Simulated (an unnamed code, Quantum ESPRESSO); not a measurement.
Consider MgO, space group P-6m2.

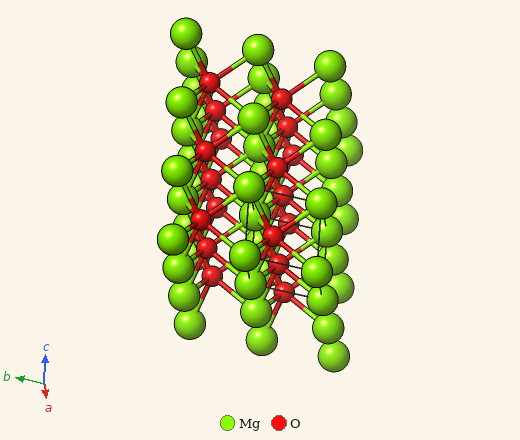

The structure (magnesium green, oxygen red). Bonds to atoms that aren't drawn are left out. 3×2×3 cells are drawn. Some periodic images of atoms are drawn too.

Symmetry: P-6m2, No. 187, hexagonal system. Conventional cell: a = 2.909 Å, b = 2.909 Å, c = 2.657 Å, α = 90.00°, β = 90.00°, γ = 120.00°. Nearest to Mg lie 6 O at 2.14 Å. Nearest to O lie 6 Mg at 2.14 Å. Farther neighbours and most contacts between anions are not listed.

```xyz
2
Lattice="2.9094 0.0000 0.0000 -1.4547 2.5196 0.0000 0.0000 0.0000 2.6575" Properties=species:S:1:pos:R:3 pbc="T T T"
Mg    0.0000    0.0000    0.0000
O     0.0000    1.6797    1.3287
```

Method: DFT PBEsol, scalar-relativistic, plane waves, PAW (unnamed code). Run with cutoff 420 eV, 9×9×8 k-mesh, fixed occupations. Semilocal functionals usually give gaps that are too small, and light masses that are too light along with them.

What does the calculation give for the Born charge (rows field, columns displacement)?

Neutrality makes the Born charges add up to zero. The most electronegative element, O, alone carries negative charge. Mean Born charge (rows field, columns displacement): Mg1 2.02, O2 -2.02 e.

Born charge (rows field, columns displacement) (e), principal values of the symmetric part by kind of site:

```tsv
atom	atoms with these values	low	middle	high	mean
Mg1	1	1.98	1.98	2.10	2.02
O2	1	-2.10	-1.98	-1.98	-2.02
```

In full for Mg1:

```
1.98 0.00 0.00
0.00 1.98 0.00
0.00 0.00 2.10
```

Wall times in the study that this comes from, which may hold more runs than are used here (PBEsol, MgO, 2 atoms), on shared hosts:

| program | run | k-mesh | cutoff | dense mesh | hardware | runs | wall time |
| --- | --- | --- | --- | --- | --- | --- | --- |
| unnamed code | SCF | 9×9×6 to 9×9×8 | 420 eV | – | 4 threads of Arm Neoverse V1 | 2 | 0.56 to 0.91 s each |
| unnamed code | SCF, dense-mesh levels and bands, from a saved state | 9×9×8 | 420 eV | 18×18×16 | 4 threads of Arm Neoverse V1 | 1 | 2.9 s |
| unnamed code | SCF and states at listed k-points, from a saved state | 9×9×8 | 420 eV | – | 4 threads of Arm Neoverse V1 | 1 | 2 s |
| unnamed code | SCF and states at listed k-points | 6×6×6 | 420 eV | – | 4 threads of Arm Neoverse V1 | 4 | 0.58 to 0.72 s each |
| unnamed code | relaxation of atoms and states at listed k-points | 6×6×6 | 420 eV | – | 4 threads of Arm Neoverse V1 | 2 | 0.96 to 2 s each |
| unnamed code | DFPT phonons | 9×9×8 | 420 eV | – | 4 threads of Arm Neoverse V1 | 1 | 22 s |

Each time is that of one step. Some steps read the files of earlier runs, which need not all be listed here.

[Launcher and loader lines and one remark on files are left out of these logs.]

[Logs are printed without paths, hosts, clocks, repeated set-up lines and the standing remarks that a program may print on its own settings, such as how far it seeks lower states.]

[Hosts, paths, dates, database ids (printed as entryN), source tags and the programs' standing remarks are cut or masked in the printed files.]

[This study's Quantum ESPRESSO runs used version 7.5.]
